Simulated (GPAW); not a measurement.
# MnO2: which magnetic order is lowest

Wanted: the moments of MnO2 and the energy of each order that was tried.

Calculated with GPAW 26.7.0; PBE with U = 2.4 eV on Mn d; plane waves with GPAW's PAW setups, scalar-relativistic.

**1. Starting point**

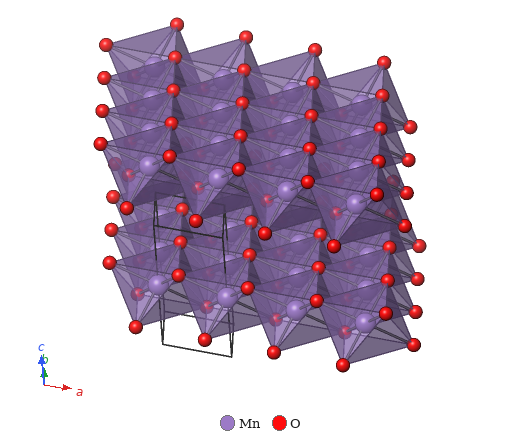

The cell as given, slightly off an axis (manganese light purple, oxygen red). 3×3×2 cells are drawn. Some periodic images of atoms are drawn too.

The cell comes from a database of computed structures and need not be the stable phase.

**2. Run 1 (ferro +)**

Parallel moments need no larger cell; this start tests for a ferromagnetic state only. A Hubbard U of customary size acts on the open shell; it was not fitted to this crystal.

File order1.py:

```python
import json
import numpy as np
from ase import Atoms
from ase.parallel import paropen, parprint
from gpaw import GPAW

atoms = Atoms(['Mn', 'O', 'O'],
    cell=[[2.85657818, 0.0, 0.0],
         [-1.42828909, 2.47386927, 0.0],
         [0.0, 0.0, 4.60137406]],
    scaled_positions=[[0.0, 0.0, 0.5],
         [0.66666667, 0.33333333, 0.29370743],
         [0.33333333, 0.66666667, 0.70629257]],
    pbc=True,
    magmoms=[4.5, 0.0, 0.0])
atoms.calc = GPAW(mode={'name': 'pw', 'ecut': 700},
    xc='PBE',
    kpts={'size': (8, 8, 8), 'gamma': True},
    occupations={'name': 'fermi-dirac', 'width': 0.05},
    convergence={'density': 1e-05, 'energy': 1e-05},
    maxiter=200,
    setups={'Mn': ':d,2.4'},
    symmetry={'tolerance': 1e-4},
    txt='order1.txt')
e = atoms.get_potential_energy(force_consistent=True)
res = {'free_energy': e, 'energy_sigma0': atoms.get_potential_energy(), 'fermi_energy': atoms.calc.get_fermi_level()}
res['moments'] = atoms.get_magnetic_moments().tolist()
res['total'] = atoms.get_magnetic_moment()
parprint('site moments (muB):', np.round(res['moments'], 3))
parprint(f"total moment: {res['total']:.3f} muB")
parprint(f'free energy: {e:.6f} eV')
atoms.calc.write('order1.gpw')
with paropen('results.json', 'w') as f:
    json.dump(res, f)
```

The run is started by

```console
> OMP_NUM_THREADS=1 mpirun -n 2 gpaw python order1.py > order1.log
```

The program printed:

```text
site moments (muB): [ 3.011 -0.022 -0.022]
total moment: 3.000 muB
free energy: -23.493836 eV

--- order1.txt ---
Input parameters:
  mode=PW(ecut=700),
  convergence={'density': 1e-05, 'energy': 1e-05},
  kpts=MonkhorstPack(size=(8, 8, 8), gamma=True),
  maxiter=200,
  occupations=Occupations(name='fermi-dirac', width=0.05),
  setups={'Mn': ':d,2.4'},
  symmetry=Symmetry(tolerance=0.0001),
  xc=XC(name='PBE')

Diagonalizing LCAO Hamiltonian
Converting LCAO to pw mode

        O

       Mn
           O

Atoms  # Å, Bohr magnetons
|   | symbol |         x |        y |        z |    initial magnetic moments |
|---|--------|-----------|----------|----------|-----------------------------|
| 0 |     Mn |  0.000000 | 0.000000 | 2.300687 | ( 0.0000,  0.0000,  4.5000) |
| 1 |      O |  1.428289 | 0.824623 | 1.351458 | ( 0.0000,  0.0000,  0.0000) |
| 2 |      O | -0.000000 | 1.649246 | 3.249916 | ( 0.0000,  0.0000,  0.0000) |

Unit cell  # Å
| periodic |         x |        y |        z |  lengths |     angles |
|----------|-----------|----------|----------|----------|------------|
|      yes |  2.856578 | 0.000000 | 0.000000 | 2.856578 |  90.000000 |
|      yes | -1.428289 | 2.473869 | 0.000000 | 2.856578 |  90.000000 |
|      yes |  0.000000 | 0.000000 | 4.601374 | 4.601374 | 120.000000 |

Number of symmetries: 12

BZ-sampling:
  Number of BZ points: 512
  Number of IBZ points: 65

  Monkhorst-Pack size: [8, 8, 8]
  Monkhorst-Pack shift: [0.0625, 0.0625, 0.0625]

K-points  # in reciprocal-cell coordinates
|     |                                coordinates |     weight |
|-----|--------------------------------------------|------------|
|   0 | (  0.00000000,   0.00000000,   0.00000000) | 0.00195312 |
|   1 | (  0.00000000,   0.00000000,   0.12500000) | 0.00390625 |
|   2 | (  0.00000000,   0.00000000,   0.25000000) | 0.00390625 |
|   3 | (  0.00000000,   0.00000000,   0.37500000) | 0.00390625 |
|   4 | (  0.00000000,   0.00000000,   0.50000000) | 0.00195312 |
|   5 | (  0.12500000,   0.00000000,  -0.37500000) | 0.01171875 |
|   6 | (  0.12500000,   0.00000000,  -0.25000000) | 0.01171875 |
|   7 | (  0.12500000,   0.00000000,  -0.12500000) | 0.01171875 |
|   8 | (  0.12500000,   0.00000000,   0.00000000) | 0.01171875 |
|   9 | (  0.12500000,   0.00000000,   0.12500000) | 0.01171875 |
| ... |                                            |            |
|  64 | (  0.50000000,   0.50000000,   0.50000000) | 0.00585938 |

Plane wave coefficients: 1387
Cutoff: 700.0 eV

Spin-components: 2 (collinear spins)
Bands:           21
Projectors:      16
Spin-degeneracy: 1
Datatype:        complex128

Parallelization:
  kpt:    2
  domain: 1
  band:   1

Density:
  Valence electrons: 27.0
  Components: 2
  Grid points: [18 18 30]
  Charge: 0.0  # |e|

Potential:
  Grid points: [18 18 30]

species:
  Mn:
    name:    Manganese
    Z:       25.0
    valence: 15
    core:    10
    charge:  0.0  # [|e|]
    Hubbard: {U: 2.4,  # eV
              l: 2,
              scale: True}
    compensation charges:
      type: gauss
      rc: 0.38  # [Å]
      lmax: 2
    cutoffs:
      filter: 2.14  # [Å]
      core: 0.86  # [Å]
    projectors
    | kind |    occ | energy [eV] | rcut [Å] |
    |------|--------|-------------|----------|
    |   3s |  2.000 |     -85.859 |    1.275 |
    |   4s |  2.000 |      -5.106 |    1.275 |
    |   3p |  6.000 |     -54.597 |    1.281 |
    |   4p |  0.000 |      -1.371 |    1.281 |
    |   3d |  5.000 |      -6.771 |    1.138 |
    |    d |        |      20.441 |    1.138 |

    Using partial waves for Mn as LCAO basis

  O:
    name:    Oxygen
    Z:       8.0
    valence: 6
    core:    2
    charge:  0.0  # [|e|]
    compensation charges:
      type: gauss
      rc: 0.21  # [Å]
      lmax: 2
    cutoffs:
      filter: 1.17  # [Å]
      core: 0.83  # [Å]
    projectors
    | kind |    occ | energy [eV] | rcut [Å] |
    |------|--------|-------------|----------|
    |   2s |  2.000 |     -23.961 |    0.688 |
    |   2p |  4.000 |      -9.029 |    0.598 |
    |    s |        |       3.251 |    0.688 |
    |    p |        |      18.182 |    0.598 |
    |    d |        |       0.000 |    0.619 |

    Using partial waves for O as LCAO basis

Reference energy: -35595.792675  # eV

eigensolver:
  PPCG
  Converge bands: occupied
  niter=2

density mixing:
  MSR1-Mixer
  Pratt-step length: 0.05
  Maximum mixing coefficient: 0.75
  Old densities: 10
  SVD Regularization: 0.005
  Good broyden scale: 1.0
  Trust region scale: 1.0
  Backstep threshold: 4.0
  History deletion threshold: 6.0
  Fourier metric: weight=20.0, sigma=0.015

occupation numbers:
  Fermi-Dirac:
    width: 0.0500  # eV

poisson solver:
  ecut: 5600.0  # eV

xc functional:
  name: PBE with 2 nearest neighbor stencil

convergence criteria:
- Maximum integral of absolute [dens]ity change: 1e-05 electrons / valence electron
- Maximum [total energy] change in last 3 cyles: 1e-05 eV / valence electron
- Maximum integral of absolute [eigenst]ate change: 4e-08 eV^2 / valence electron
maximum number of iterations: 200

SCF iterations
|iter     |      energy | eigst |  dens |  magmom |
|---------|-------------|-------|-------|---------|
|iter:   1|       0s |  -25.132076 | +0.29 |       |  +4.5023|
|iter:   2|       3s |  -24.172712 | -1.64 | -0.76 |  +4.4272|
|iter:   3|       6s |  -23.128519 | -1.08 | -0.83 |  +3.9070|
|iter:   4|       9s |  -23.262205 | -2.51 | -1.21 |  +3.6083|
|iter:   5|      11s |  -23.418959 | -2.26 | -1.36 |  +3.1918|
|iter:   6|      14s |  -23.481277 | -2.98 | -1.79 |  +2.9633|
|iter:   7|      17s |  -23.492902 | -3.52 | -2.07 |  +2.9891|
|iter:   8|      19s |  -23.493767 | -3.89 | -2.45 |  +3.0019|
|iter:   9|      22s |  -23.493832 | -5.79 | -3.20 |  +3.0017|
|iter:  10|      25s |  -23.493836c| -6.51 | -3.64 |  +3.0004|
|iter:  11|      28s |  -23.493836c| -7.76c| -4.34 |  +3.0000|
|iter:  12|      29s |  -23.493836c| -8.22c| -5.01c|  +3.0000|

Converged in 12 steps
Energy contributions relative to reference atoms: (reference = -35595.792675)

Energy contributions:
  Kinetic:          26.712664
  Coulomb:         -27.903231
  Zero:              0.507465
  External:          0.000000
  Xc:              -22.810734
  Entropy:          -0.000000
  Spinorbit:         0.000000
  ----------------------------
  Free energy:     -23.493836
  Extrapolated:    -23.493836

dipole moment: (-3.311947, -5.736460, 0.000001)  # |e|*Ang

Total magnetic moment: (0.000000, 0.000000, 2.999979)

Local magnetic moments
|        x |        y |         z |
|----------|----------|-----------|
| 0.000000 | 0.000000 |  3.010733 |  # Mn   0
| 0.000000 | 0.000000 | -0.021686 |  # O    1
| 0.000000 | 0.000000 | -0.021686 |  # O    2

Fermi level: 4.571
Eigenvalues  # (at kpt = [0.000, 0.000, 0.000])
| band index |      eig [eV] | occ [0-1] |      eig [eV] | occ [0-1] |
|------------|---------------|-----------|---------------|-----------|
|          0 |       -77.718 |     1.000 |       -74.281 |     1.000 |
|        ... |               |           |               |           |
|          6 |        -2.805 |     1.000 |        -1.251 |     1.000 |
|          7 |        -2.150 |     1.000 |        -0.809 |     1.000 |
|          8 |        -2.149 |     1.000 |        -0.808 |     1.000 |
|          9 |         0.345 |     1.000 |         2.678 |     1.000 |
|         10 |         0.352 |     1.000 |         2.678 |     1.000 |
|         11 |         2.762 |     1.000 |         3.030 |     1.000 |
|         12 |         2.762 |     1.000 |         5.888 |     0.000 |
|         13 |         2.818 |     1.000 |         5.896 |     0.000 |
|         14 |         3.026 |     1.000 |         7.424 |     0.000 |
|         15 |         6.941 |     0.000 |         8.672 |     0.000 |
|         16 |         6.942 |     0.000 |         8.672 |     0.000 |
|         17 |        11.204 |     0.000 |        11.602 |     0.000 |
|         18 |        14.418 |     0.000 |        14.966 |     0.000 |
|         19 |        18.959 |     0.000 |        19.352 |     0.000 |
|         20 |        23.563 |     0.000 |        24.397 |     0.000 |

Gap: 2.155 eV
Transition (v -> c):
  (s=0, k=12, n=14, [0.12, 0.00, 0.50]) -> (s=0, k=18, n=15, [0.25, 0.00, -0.38])
Direct/indirect transitions are different
Direct gap: 2.289 eV
Transition at: (s=0, k=19, n=14, [0.25, 0.00, -0.25])
```

Elapsed: 35 s, on 2 MPI ranks of Arm Neoverse V2, shared host; peak memory 0.42 GiB; 70 s of CPU time.

Spin moment in the augmentation sphere by atom:

```tsv
atom	spin moment in the augmentation sphere (μB)
Mn1	3.01
O2	-0.02
O3	-0.02
```

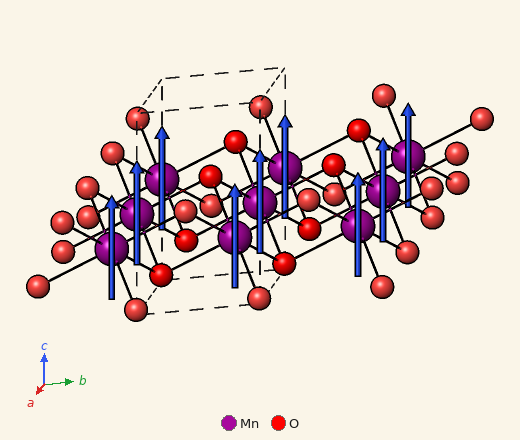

Spin moment in the augmentation sphere as arrows, the longest 3.01 μB. Up and down stand for the sign. Arrows give size and sign along the axis of quantisation, drawn up and down the page. 2×2×1 cells are drawn. Some periodic images of atoms are drawn too.

Numbers from this step:

```
magnetization : 3.000 μB
final state   : ferromagnetic
```

After 12 cycles the largest moment stands at 3.01 μB.

**3. Order 2, typed as antiferro q=(0,0,1/2) +-**

Another pattern of signs weighs the neighbour shells otherwise.

This order needs a doubled cell of 6 atoms. Its mesh is chosen so that both cells sample the same points.

File order2.py:

```python
import json
import numpy as np
from ase import Atoms
from ase.parallel import paropen, parprint
from gpaw import GPAW

atoms = Atoms(['Mn', 'Mn', 'O', 'O', 'O', 'O'],
    cell=[[2.85657818, 0.0, 0.0],
         [-1.42828909, 2.47386927, 0.0],
         [0.0, 0.0, 9.20274812]],
    scaled_positions=[[0.0, 0.0, 0.25],
         [0.0, 0.0, 0.75],
         [0.66666667, 0.33333333, 0.14685372],
         [0.66666667, 0.33333333, 0.64685372],
         [0.33333333, 0.66666667, 0.35314628],
         [0.33333333, 0.66666667, 0.85314628]],
    pbc=True,
    magmoms=[4.5, -4.5, 0.0, 0.0, 0.0, 0.0])
atoms.calc = GPAW(mode={'name': 'pw', 'ecut': 700},
    xc='PBE',
    kpts={'size': (8, 8, 4), 'gamma': True},
    occupations={'name': 'fermi-dirac', 'width': 0.05},
    convergence={'density': 1e-05, 'energy': 1e-05},
    maxiter=200,
    setups={'Mn': ':d,2.4'},
    symmetry={'tolerance': 1e-4},
    txt='order2.txt')
e = atoms.get_potential_energy(force_consistent=True)
res = {'free_energy': e, 'energy_sigma0': atoms.get_potential_energy(), 'fermi_energy': atoms.calc.get_fermi_level()}
res['moments'] = atoms.get_magnetic_moments().tolist()
res['total'] = atoms.get_magnetic_moment()
parprint('site moments (muB):', np.round(res['moments'], 3))
parprint(f"total moment: {res['total']:.3f} muB")
parprint(f'free energy: {e:.6f} eV')
atoms.calc.write('order2.gpw')
with paropen('results.json', 'w') as f:
    json.dump(res, f)
```

The run is started by

```console
> OMP_NUM_THREADS=1 mpirun -n 2 gpaw python order2.py > order2.log
```

The program printed:

```text
site moments (muB): [ 3.009 -3.009 -0.021  0.021 -0.021  0.021]
total moment: 0.000 muB
free energy: -46.986328 eV

--- order2.txt ---
Input parameters:
  mode=PW(ecut=700),
  convergence={'density': 1e-05, 'energy': 1e-05},
  kpts=MonkhorstPack(size=(8, 8, 4), gamma=True),
  maxiter=200,
  occupations=Occupations(name='fermi-dirac', width=0.05),
  setups={'Mn': ':d,2.4'},
  symmetry=Symmetry(tolerance=0.0001),
  xc=XC(name='PBE')

Diagonalizing LCAO Hamiltonian
Converting LCAO to pw mode

        O

       Mn  O

        O

       Mn
           O

Atoms  # Å, Bohr magnetons
|   | symbol |         x |        y |        z |    initial magnetic moments |
|---|--------|-----------|----------|----------|-----------------------------|
| 0 |     Mn |  0.000000 | 0.000000 | 2.300687 | ( 0.0000,  0.0000,  4.5000) |
| 1 |     Mn |  0.000000 | 0.000000 | 6.902061 | ( 0.0000,  0.0000, -4.5000) |
| 2 |      O |  1.428289 | 0.824623 | 1.351458 | ( 0.0000,  0.0000,  0.0000) |
| 3 |      O |  1.428289 | 0.824623 | 5.952832 | ( 0.0000,  0.0000,  0.0000) |
| 4 |      O | -0.000000 | 1.649246 | 3.249916 | ( 0.0000,  0.0000,  0.0000) |
| 5 |      O | -0.000000 | 1.649246 | 7.851290 | ( 0.0000,  0.0000,  0.0000) |

Unit cell  # Å
| periodic |         x |        y |        z |  lengths |     angles |
|----------|-----------|----------|----------|----------|------------|
|      yes |  2.856578 | 0.000000 | 0.000000 | 2.856578 |  90.000000 |
|      yes | -1.428289 | 2.473869 | 0.000000 | 2.856578 |  90.000000 |
|      yes |  0.000000 | 0.000000 | 9.202748 | 9.202748 | 120.000000 |

Number of symmetries: 6

BZ-sampling:
  Number of BZ points: 256
  Number of IBZ points: 35

  Monkhorst-Pack size: [8, 8, 4]
  Monkhorst-Pack shift: [0.0625, 0.0625, 0.125]

Plane wave coefficients: 2760
Cutoff: 700.0 eV

Spin-components: 2 (collinear spins)
Bands:           37
Projectors:      32
Spin-degeneracy: 1
Datatype:        complex128

Parallelization:
  kpt:    2
  domain: 1
  band:   1

Density:
  Valence electrons: 54.0
  Components: 2
  Grid points: [18 18 60]
  Charge: 0.0  # |e|

Potential:
  Grid points: [18 18 60]

[... setups left out ...]
Reference energy: -71191.585350  # eV

eigensolver:
  PPCG
  Converge bands: occupied
  niter=2

density mixing:
  MSR1-Mixer
  Pratt-step length: 0.05
  Maximum mixing coefficient: 0.75
  Old densities: 10
  SVD Regularization: 0.005
  Good broyden scale: 1.0
  Trust region scale: 1.0
  Backstep threshold: 4.0
  History deletion threshold: 6.0
  Fourier metric: weight=20.0, sigma=0.015

occupation numbers:
  Fermi-Dirac:
    width: 0.0500  # eV

poisson solver:
  ecut: 5600.0  # eV

xc functional:
  name: PBE with 2 nearest neighbor stencil

convergence criteria:
- Maximum integral of absolute [dens]ity change: 1e-05 electrons / valence electron
- Maximum [total energy] change in last 3 cyles: 1e-05 eV / valence electron
- Maximum integral of absolute [eigenst]ate change: 4e-08 eV^2 / valence electron
maximum number of iterations: 200

SCF iterations
|iter     |      energy | eigst |  dens |  magmom |
|---------|-------------|-------|-------|---------|
|iter:   1|       0s |  -50.249836 | +0.39 |       |  +0.0000|
|iter:   2|       5s |  -48.342778 | -1.39 | -0.76 |  +0.0000|
|iter:   3|      11s |  -46.244801 | -0.72 | -0.83 |  -0.0000|
|iter:   4|      16s |  -46.521611 | -2.29 | -1.22 |  +0.0000|
|iter:   5|      22s |  -46.837681 | -2.05 | -1.36 |  -0.0000|
|iter:   6|      27s |  -46.961471 | -2.84 | -1.79 |  +0.0000|
|iter:   7|      33s |  -46.984410 | -3.29 | -2.08 |  -0.0000|
|iter:   8|      38s |  -46.986222 | -3.68 | -2.47 |  -0.0000|
|iter:   9|      43s |  -46.986320 | -5.65 | -3.26 |  +0.0000|
|iter:  10|      49s |  -46.986328c| -6.20 | -3.65 |  +0.0000|
|iter:  11|      54s |  -46.986328c| -7.46c| -4.33 |  +0.0000|
|iter:  12|      57s |  -46.986328c| -8.12c| -5.00c|  +0.0000|

Converged in 12 steps
Energy contributions relative to reference atoms: (reference = -71191.585350)

Energy contributions:
  Kinetic:          53.391767
  Coulomb:         -55.777306
  Zero:              1.015045
  External:          0.000000
  Xc:              -45.615835
  Entropy:          -0.000000
  Spinorbit:         0.000000
  ----------------------------
  Free energy:     -46.986328
  Extrapolated:    -46.986328

dipole moment: (-6.623961, -11.473037, 0.000004)  # |e|*Ang

Total magnetic moment: (0.000000, 0.000000, 0.000000)

Local magnetic moments
|        x |        y |         z |
|----------|----------|-----------|
| 0.000000 | 0.000000 |  3.009184 |  # Mn   0
| 0.000000 | 0.000000 | -3.009184 |  # Mn   1
| 0.000000 | 0.000000 | -0.020780 |  # O    2
| 0.000000 | 0.000000 |  0.020780 |  # O    3
| 0.000000 | 0.000000 | -0.020780 |  # O    4
| 0.000000 | 0.000000 |  0.020780 |  # O    5

Fermi level: 4.486
Eigenvalues  # (at kpt = [0.000, 0.000, 0.000])
| band index |      eig [eV] | occ [0-1] |      eig [eV] | occ [0-1] |
|------------|---------------|-----------|---------------|-----------|
|          0 |       -77.718 |     1.000 |       -77.718 |     1.000 |
|        ... |               |           |               |           |
|         19 |         0.350 |     1.000 |         0.350 |     1.000 |
|         20 |         1.701 |     1.000 |         1.701 |     1.000 |
|         21 |         2.653 |     1.000 |         2.653 |     1.000 |
|         22 |         2.653 |     1.000 |         2.653 |     1.000 |
|         23 |         2.745 |     1.000 |         2.745 |     1.000 |
|         24 |         2.745 |     1.000 |         2.745 |     1.000 |
|         25 |         3.028 |     1.000 |         3.028 |     1.000 |
|         26 |         3.072 |     1.000 |         3.072 |     1.000 |
|         27 |         5.883 |     0.000 |         5.883 |     0.000 |
|         28 |         5.891 |     0.000 |         5.891 |     0.000 |
|         29 |         6.969 |     0.000 |         6.969 |     0.000 |
|         30 |         6.970 |     0.000 |         6.970 |     0.000 |
|         31 |         7.465 |     0.000 |         7.465 |     0.000 |
|         32 |         8.695 |     0.000 |         8.695 |     0.000 |
|         33 |         8.696 |     0.000 |         8.696 |     0.000 |
|         34 |        11.381 |     0.000 |        11.381 |     0.000 |
|        ... |               |           |               |           |
|         36 |        13.851 |     0.000 |        13.851 |     0.000 |

Gap: 2.392 eV
Transition (v -> c):
  (s=0, k=6, n=26, [0.12, 0.00, 0.50]) -> (s=1, k=11, n=27, [0.25, 0.00, 0.00])
Direct/indirect transitions are different
Direct gap: 2.549 eV
Transition at: (s=0->1, k=10, n=26, [0.25, 0.00, -0.25])
```

Elapsed: 69 s, on 2 MPI ranks; peak memory 0.56 GiB.

Spin moment in the augmentation sphere by atom:

```tsv
atom	spin moment in the augmentation sphere (μB)
Mn1	3.01
Mn2	-3.01
O3	-0.02
O4	0.02
O5	-0.02
O6	0.02
```

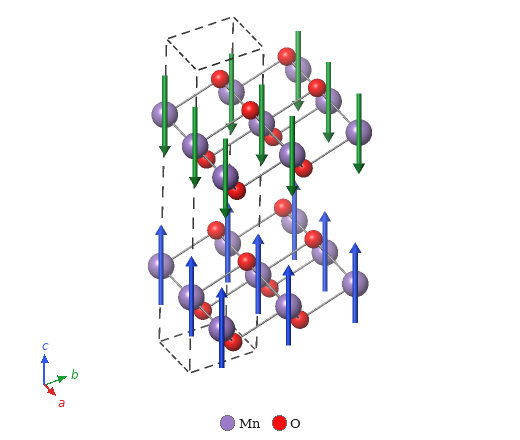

Spin moment in the augmentation sphere as arrows, the longest 3.01 μB. Up and down stand for the sign. Arrows give size and sign along the axis of quantisation, drawn up and down the page. The two directions have two colours. 2×2×1 cells are drawn. Some periodic images of atoms are drawn too.

This step gave:

- magnetization: 0 μB
- final state: antiferromagnetic

It lies 0.672 meV a seeded atom over the first start, and its largest moment is 3.01 μB against 3.01 μB.

[end of part 1 of 2]

[Logs and program files are shortened in this print: banners, set-up blocks, solver, clock and traceback lines can be left out without a mark of their own.]

[Logs are printed without paths, hosts, clocks, repeated set-up lines and the standing remarks that a program may print on its own settings, such as how far it seeks lower states.]

[Hosts, paths, dates, database ids (printed as entryN), source tags and the programs' standing remarks are cut or masked in the printed files.]

[Where a cell is said to come from a database of computed structures, the database is the Materials Project.]
